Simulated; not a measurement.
TlBi2: single-point calculation

System: TlBi2 (3 atoms in the cell).
Method: DFT PBE, spin-orbit coupling, plane waves, PAW.

The structure derives from a Materials Project entry. It belongs to a series of runs on one base structure; here: volume × 0.96, atoms carried along. Figures and captions count atoms from 1; the log counts them from 0 in places.

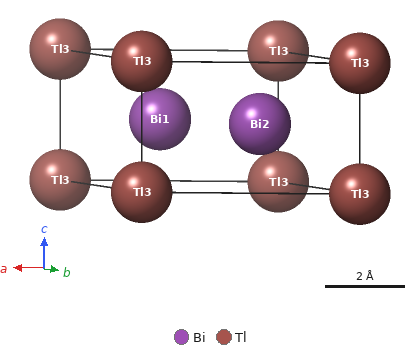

Fig. 1: The structure (spheres-only view of the cell of the calculation, seen at an oblique angle; atoms are numbered from 1 in the order of the input). An atom can appear more than once, as a periodic image.

Results in brief:

```json
{"quantity": "outcome", "value": "converged"}
{"quantity": "space group (tolerance 0.01 Å)", "value": "P6/mmm (191)"}
{"quantity": "electrons treated", "value": "43"}
{"quantity": "free energy", "value": "−36356.6822 eV"}
{"quantity": "Fermi energy", "value": "11.089 eV"}
{"quantity": "gap on the k-point mesh", "value": "none (metallic)"}
{"quantity": "net moment of the cell", "value": "0.00 μB"}
{"quantity": "integrated absolute moment", "value": "0.00 μB"}
{"quantity": "pressure", "value": "4.31 GPa"}
{"quantity": "largest force (length of the vector)", "value": "under 0.001 eV/Å"}
{"quantity": "hardware", "value": "4 threads of AMD EPYC (Zen 5), 64 GiB of memory available, shared host"}
{"quantity": "wall time", "value": "3.1 s (CPU time 11 s)"}
{"quantity": "peak memory", "value": "0.83 GiB"}
```

The input:
```yaml
crystal:
  lattice:
    - [5.6315111048, 0.0, 0.0]
    - [-2.8157555524, 4.8770316785, 0.0]
    - [0.0, 0.0, 3.3478884994]
  atoms:
    - { symbol: Bi, position: [0.6666666667, 0.3333333333, 0.5] }
    - { symbol: Bi, position: [0.3333333333, 0.6666666667, 0.5] }
    - { symbol: Tl, position: [0.0, 0.0, 0.0] }
basis:
  ecutwfc: 420
  ecutrho_ratio: 4
kpoints:
  mp_grid: { grid: [4, 4, 6] }
hamiltonian:
  xc: pbe
scf:
  occupations: { method: gaussian, width: 0.05 }
output:
  forces: true
  stress: true
  eigenvalues: true
  populations: true
  topological_invariants: true
magnetization:
  noncollinear: true
  spin_orbit: true
```

Launch command:
```bash
dft run input.yaml --threads 4 --pin off --max-ram 9216MiB --backend cpu --events-out ev --progress --plain --runs-dir out
```

Log:
```
band count auto-derived: 66 (N_el = 43.0; filled up to band 43; 52 without output.topological_invariants, output.pair_interaction, output.eigenstates.de_dk, output.active_space.bands or, under a hybrid functional, output.transmission)
Engine: dft, x86_64-unknown-linux-gnu
Pseudopotentials: kind: paw_fr
Pseudopotential: Bi, paw_fr, valence charge 15, recommended cutoff 420 eV (normal), Bi.paw#standard-fr
Pseudopotential: Tl, paw_fr, valence charge 13, recommended cutoff 420 eV (normal), Tl.paw#standard-fr
Functional definition: PBE
  parameter kappa = 0.804
  parameter beta = 0.06672455060314922
  exchange = pbe_x(kappa = kappa, mu = beta*pi^2/3)
  correlation = pbe_c(beta = beta)
non-collinear run that drives no moment, with spin-orbit: no starting moment large enough to seed its density (crystal.atoms[].spin), no starting occupations that ask for one, no magnetisation constraint and no magnetic field, so the semilocal B_xc is pinned to zero
Crystal: 3 atoms, lattice volume = 91.950 Å³
Basis set: ecut = 420 eV, 1823 PW (Γ), exchange–correlation on 80×80×48 points (8 copies of the dense FFT grid, shifted against one another)
Bands: 66, of which v1, the nominal top of the filled ones, is band 43 counted from 1 (42 counted from 0)
Symmetry: 24 space group operations + 24 with time reversal
Magnetic group: BNS 191.234 (UNI 1464), of the structure as read, at distance tolerance 4.5e-5 Å
k-points: 16 of 96
Projection manifold: j_resolved (fully-relativistic pseudo-atomic orbitals)
Non-local potential: Bi, projectors of the file, l = 0: 2, l = 1: 4, l = 2: 4, l = 3: 4
Non-local potential: Tl, projectors of the file, l = 0: 2, l = 1: 4, l = 2: 4, l = 3: 2
PAW form: soft (Blöchl's): semilocal exchange-correlation on the pseudo side does not see the compensation charge
PAW one-centre angular grid: Bi, 590 points (default); XC on 96 Gauss nodes
PAW one-centre angular grid: Tl, 590 points (default); XC on 64 Gauss nodes
Initial density: superposition of atomic densities (chi_scale 0.1, normalization cell, long waves kept (reshape's long-wave potential 0.00 eV rms))
Initial wavefunctions: pseudopotential atomic-orbital guess
Functional: x = pbe(κ = 0.804, μ = 0.2195149727645171), c = pbe(β = 0.06672455060314922)
SCF iter   1: F=—  HF=-36356.885477 eV  |F-HF|=—  |Δ(HF+E_count)|=         —  Δρ=1.50e-2  dr2=6.14e-1  dr2_m=0.00e0 (ungated)  ethr=3.10e-3  |M|=0.00e0 ∫|m|=0.00e0 μB  |m|>n=0.0e0 m-floor=0.0e0 τ_xc=0.0e0  β_m=0.30  ⟨swp⟩=7.0  Hψ=2648  notcnv=0  defer=134
preconditioner: auto → Kerker (q_TF=auto, 2.404 Å⁻¹)  [metal: Δε(μ)=0.027 eV  Ē_g=20.889 eV  σ=0.050 eV  W_gap=0.29  n_scr=26 (ndim 8)  ℏωp=25.4 eV  f_vac=0.000  D(μ)=3.78/eV (n_scr^D=32)]
spin=Noncollinear: Kerker preconditioning applied to the charge; magnetization (m_x, m_y, m_z) channels mix plain (no charge-response kernel on spin).
SCF iter   2: F=—  HF=-36356.795804 eV  |F-HF|=—  |Δ(HF+E_count)|=   8.97e-2  Δρ=1.08e-2  dr2=3.51e-1  dr2_m=0.00e0 (ungated)  ethr=1.43e-3  |M|=0.00e0 ∫|m|=0.00e0 μB  |m|>n=0.0e0 m-floor=0.0e0 τ_xc=0.0e0  β_m=0.65  ⟨swp⟩=1.1  Hψ=610  notcnv=0  defer=178
SCF iter   3: F=—  HF=-36356.686245 eV  |F-HF|=—  |Δ(HF+E_count)|=   1.10e-1  Δρ=2.22e-3  dr2=1.26e-2  dr2_m=0.00e0 (ungated)  ethr=8.17e-4  |M|=0.00e0 ∫|m|=0.00e0 μB  |m|>n=0.0e0 m-floor=0.0e0 τ_xc=0.0e0  β_m=0.82  ⟨swp⟩=3.1  Hψ=819  notcnv=0  defer=226
SCF iter   4: F=—  HF=-36356.682152 eV  |F-HF|=—  |Δ(HF+E_count)|=   4.09e-3  Δρ=4.50e-4  dr2=2.69e-4  dr2_m=0.00e0 (ungated)  ethr=2.93e-5  |M|=0.00e0 ∫|m|=0.00e0 μB  |m|>n=0.0e0 m-floor=0.0e0 τ_xc=0.0e0  β_m=0.90  ⟨swp⟩=1.9  Hψ=637  notcnv=0  defer=248
SCF iter   5: F=—  HF=-36356.682163 eV  |F-HF|=—  |Δ(HF+E_count)|=   1.09e-5  Δρ=1.81e-4  dr2=5.73e-5  dr2_m=0.00e0 (ungated)  ethr=6.25e-7  |M|=0.00e0 ∫|m|=0.00e0 μB  |m|>n=0.0e0 m-floor=0.0e0 τ_xc=0.0e0  β_m=0.95  ⟨swp⟩=2.6  Hψ=706  notcnv=0  defer=248
SCF iter   6: F=—  HF=-36356.682215 eV  |F-HF|=—  |Δ(HF+E_count)|=   5.25e-5  Δρ=6.09e-5  dr2=6.21e-6  dr2_m=0.00e0 (ungated)  ethr=1.33e-7  |M|=0.00e0 ∫|m|=0.00e0 μB  |m|>n=0.0e0 m-floor=0.0e0 τ_xc=0.0e0  β_m=0.97  ⟨swp⟩=2.9  Hψ=788  notcnv=0  defer=248
SCF iter   7: F=—  HF=-36356.682215 eV  |F-HF|=—  |Δ(HF+E_count)|=   3.80e-7  Δρ=1.22e-5  dr2=1.80e-7  dr2_m=0.00e0 (ungated)  ethr=1.45e-8  |M|=0.00e0 ∫|m|=0.00e0 μB  |m|>n=0.0e0 m-floor=0.0e0 τ_xc=0.0e0  β_m=0.99  ⟨swp⟩=2.0  Hψ=479  notcnv=0  defer=248
SCF iter   8: F=-36356.682215 eV  HF=-36356.682215 eV  |F-HF|=3.15e-9  |Δ(HF+E_count)|=   6.98e-8  Δρ=4.67e-6  dr2=2.65e-8  dr2_m=0.00e0 (ungated)  ethr=2.33e-10  |M|=0.00e0 ∫|m|=0.00e0 μB  |m|>n=0.0e0 m-floor=0.0e0 τ_xc=0.0e0  ⟨swp⟩=13.8  Hψ=3007  notcnv=0
Converged-ψ floor refinement (derivative, response, wavefunction or occupation consumer): ⟨swp⟩=10.6  Hψ=4784  notcnv=0
SCF 1 converged in 8 iterations: F = -36356.682215 eV  dr2 = 2.65e-8
  greatest PAW one-centre occupation: 0.986 electrons in one spin orbital (limit 2), on the Bi atom at site 1 (counted from 0), in its partial waves of l = 2
SCF converged after 8 iterations
Magnetization: |M| = 0.0000 μB,  M = (+0.0000, +0.0000, +0.0000) μB
Absolute magnetization: 0.0000 μB (∫|m|)
  site 0: m = (+0.0000, +0.0000, +0.0000) μB, |m| = 0.0000 μB  (R = 1.34 Å)
  site 1: m = (+0.0000, +0.0000, +0.0000) μB, |m| = 0.0000 μB  (R = 1.34 Å)
  site 2: m = (+0.0000, +0.0000, +0.0000) μB, |m| = 0.0000 μB  (R = 1.38 Å)
Free energy (F): -36356.682215 eV
Harris-Foulkes:  -36356.682215 eV  (|F-HF|=3.15e-9)
Internal energy: -36356.676888 eV  (E = F + TS)
E sigma→0 (E₀):  -36356.679551 eV
Entropy (-TS):   -0.005327 eV (-1.776 meV/atom)
Fermi energy:    11.088503 eV
--- Per-component energies (eV) ---
  E_band       = -157.363828
  E_kinetic    = 943.473178
  E_local      = -3732.084243  (includes V_loc(G=0)·N_el)
  E_nonlocal   = 1437.710804
  E_hartree    = 1236.302752
  E_xc         = -535.780446
  E_vxc        = -433.536273  (∫ρ·V_xc dr)
  E_paw        = -31611.253491  (= ΣΔE_a)
  E_vpaw       = -845.533162  (= ΣTr[D̂ρ^β])
  E_aug_tail   = -0.000708  (compensation charges beyond the density's cutoff)
  E_ewald      = -4095.044734
  E_smearing   = -0.005327  (= −TS)
  E_closure    = -0.000000  (closes the sum)
  Σ components = -36356.682215   (vs F -36356.682215, Δ=0.00e0)
--- Forces (eV/Å), atoms counted from 1 ---
  atom   1  Bi    -0.00000000    -0.00000000     0.00000000
  atom   2  Bi     0.00000000     0.00000000    -0.00000000
  atom   3  Tl    -0.00000000     0.00000000     0.00000000
  max |Σ_I F_I| component: 1.85e-17 eV/Å
--- Stress (GPa, compression-positive) ---
        4.670733       0.000000      -0.000000
        0.000000       4.670733      -0.000000
       -0.000000      -0.000000       3.585318
  P = ⅓ Tr σ = 4.3089 GPa (43.089 kbar)
--- Band table (eV; the first three rows and the last of 16) ---
  k-point 0: bands = ["-13.1774", "-13.1774", "-13.1593", "-13.1593", "-13.1457", "-13.1457", "-13.1213", "-13.1213", "-10.2351", "-10.2351", "-10.2297", "-10.2297", "-10.1837", "-10.1837", "-10.1348", "-10.1348", "-10.1307", "-10.1307", "-10.1008", "-10.1008", "-1.8060", "-1.8060", "-1.6925", "-1.6925", "-1.6917", "-1.6917", "0.3092", "0.3092", "0.4335", "0.4335", "0.5825", "0.5825", "1.5315", "1.5315", "5.1078", "5.1078", "7.2569", "7.2569", "8.4416", "8.4416", "8.5724", "8.5724", "9.5723", "9.5723", "13.3021", "13.3021", "16.3772", "16.3772", "16.7137", "16.7137", "17.9477", "17.9477", "19.0412", "19.0412", "20.5237", "20.5237", "21.8486", "21.8486", "21.9743", "21.9743", "22.2231", "22.2231", "22.4567", "22.4567", "22.6679", "22.6679"]
  k-point 1: bands = ["-13.1786", "-13.1786", "-13.1475", "-13.1475", "-13.1359", "-13.1359", "-13.1233", "-13.1233", "-10.2328", "-10.2328", "-10.2039", "-10.2039", "-10.1537", "-10.1537", "-10.1532", "-10.1532", "-10.1284", "-10.1284", "-10.1160", "-10.1160", "-1.7613", "-1.7613", "-1.6931", "-1.6931", "-1.3750", "-1.3750", "0.3659", "0.3659", "0.4544", "0.4544", "0.5194", "0.5194", "1.8270", "1.8270", "5.3038", "5.3038", "7.4947", "7.4947", "8.7583", "8.7583", "8.8997", "8.8997", "10.0397", "10.0397", "11.1027", "11.1027", "14.2159", "14.2159", "15.4678", "15.4678", "17.7960", "17.7960", "18.4715", "18.4715", "19.1718", "19.1718", "19.4026", "19.4026", "20.8997", "20.8997", "21.2778", "21.2778", "21.3483", "21.3483", "22.1797", "22.1797"]
  k-point 2: bands = ["-13.1811", "-13.1811", "-13.1276", "-13.1276", "-13.1259", "-13.1259", "-13.1185", "-13.1185", "-10.2280", "-10.2280", "-10.1895", "-10.1895", "-10.1501", "-10.1501", "-10.1462", "-10.1462", "-10.1238", "-10.1238", "-10.0903", "-10.0903", "-1.7151", "-1.7151", "-1.6979", "-1.6979", "-0.5195", "-0.5195", "0.4020", "0.4020", "0.4954", "0.4954", "0.5091", "0.5091", "2.6018", "2.6018", "5.4323", "5.4323", "7.9590", "7.9590", "8.4665", "8.4665", "9.5503", "9.5503", "10.6101", "10.6101", "11.1608", "11.1608", "11.3634", "11.3634", "12.7139", "12.7139", "14.9539", "14.9539", "15.9617", "15.9617", "16.5506", "16.5506", "16.6874", "16.6874", "20.9345", "20.9345", "22.1492", "22.1492", "23.1116", "23.1116", "23.4088", "23.4088"]
  k-point 15: bands = ["-13.1693", "-13.1693", "-13.1524", "-13.1524", "-13.1127", "-13.1127", "-13.1071", "-13.1071", "-10.2385", "-10.2385", "-10.2054", "-10.2054", "-10.1788", "-10.1788", "-10.1230", "-10.1230", "-10.0844", "-10.0844", "-10.0567", "-10.0567", "-1.7279", "-1.7279", "-1.7101", "-1.7101", "0.1953", "0.1953", "0.5103", "0.5103", "0.5212", "0.5212", "1.1666", "1.1666", "1.9271", "1.9271", "5.9362", "5.9362", "7.1529", "7.1529", "7.4497", "7.4497", "8.0164", "8.0164", "10.6580", "10.6580", "11.5286", "11.5286", "13.3466", "13.3466", "13.7835", "13.7835", "14.5396", "14.5396", "15.5739", "15.5739", "17.2407", "17.2407", "19.5788", "19.5788", "19.6272", "19.6272", "20.1479", "20.1479", "20.4691", "20.4691", "21.5126", "21.5126"]
--- Löwdin populations: 3 sites ---
  site symbol       q [e]
     0     Bi     14.8692
     1     Bi     14.8692
     2     Tl     13.1694
  spilling = 0.002145 (of n_electrons = 43.000000)
--- Topological invariants of the lowest 43 bands, as many as the electrons (of this functional, at the state reached) ---
  no Z2 indices: the filled and the empty bands touch
  bands 43 and 44 are not found separated in these cells of the mesh, within one of each symmetry-equivalent set of those that the search began with, neighbours on one line: 18
    smallest gap kept 0 eV, known to 7.3e-4 eV, at k = (0.2500, 0.5000, 0.3333) in reciprocal vectors, cells: 18
  smallest direct gap kept (no minimum is searched for): 0 eV, known to 7.3e-4 eV, at k = (0.0000, 0.0000, 0.0000) in reciprocal vectors
  plane       ν
  k1 = 0      –   in a cell that reaches it, or an image of one, bands 43 and 44 touch: smallest gap kept 0 eV, known to 7.3e-4 eV, at k = (0.0000, 0.0000, 0.0000) in reciprocal vectors
  k1 = 1/2    –   in a cell that reaches it, or an image of one, bands 43 and 44 touch: smallest gap kept 0 eV, known to 7.3e-4 eV, at k = (0.0000, 0.5000, 0.0000) in reciprocal vectors
  k2 = 0      –   in a cell that reaches it, or an image of one, bands 43 and 44 touch: smallest gap kept 0 eV, known to 7.3e-4 eV, at k = (0.0000, 0.0000, 0.0000) in reciprocal vectors
  k2 = 1/2    –   in a cell that reaches it, or an image of one, bands 43 and 44 touch: smallest gap kept 0 eV, known to 7.3e-4 eV, at k = (0.0000, 0.5000, 0.0000) in reciprocal vectors
  k3 = 0      –   in a cell that reaches it, or an image of one, bands 43 and 44 touch: smallest gap kept 0 eV, known to 7.3e-4 eV, at k = (0.0000, 0.0000, 0.0000) in reciprocal vectors
  k3 = 1/2    –   in a cell that reaches it, or an image of one, bands 43 and 44 touch: smallest gap kept 0 eV, known to 7.3e-4 eV, at k = (0.0000, 0.0000, 0.3333) in reciprocal vectors
```

File populations.tsv:
```
# site	symbol	l	j	q
# orbitals = lowdin
# n_electrons = 43.000000
# spilling = 0.002145
0	Bi	0_6S	0.5	1.873457
0	Bi	1_6P	0.5	1.363255
0	Bi	1_6P	1.5	1.636413
0	Bi	2_5D	1.5	3.998553
0	Bi	2_5D	2.5	5.997509
1	Bi	0_6S	0.5	1.873457
1	Bi	1_6P	0.5	1.363255
1	Bi	1_6P	1.5	1.636413
1	Bi	2_5D	1.5	3.998553
1	Bi	2_5D	2.5	5.997509
2	Tl	0_6S	0.5	1.762281
2	Tl	1_6P	0.5	0.580935
2	Tl	1_6P	1.5	0.844488
2	Tl	2_5D	1.5	3.994245
2	Tl	2_5D	2.5	5.987433
```

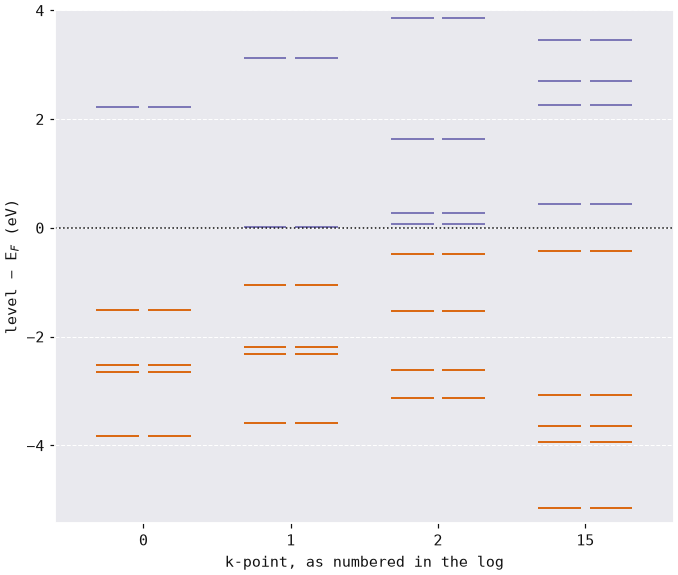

Fig. 2: Kohn–Sham levels near the Fermi level (dotted) at the few k-points that the log prints; levels within 0.02 eV of each other stand side by side. The system is metallic on the full mesh.
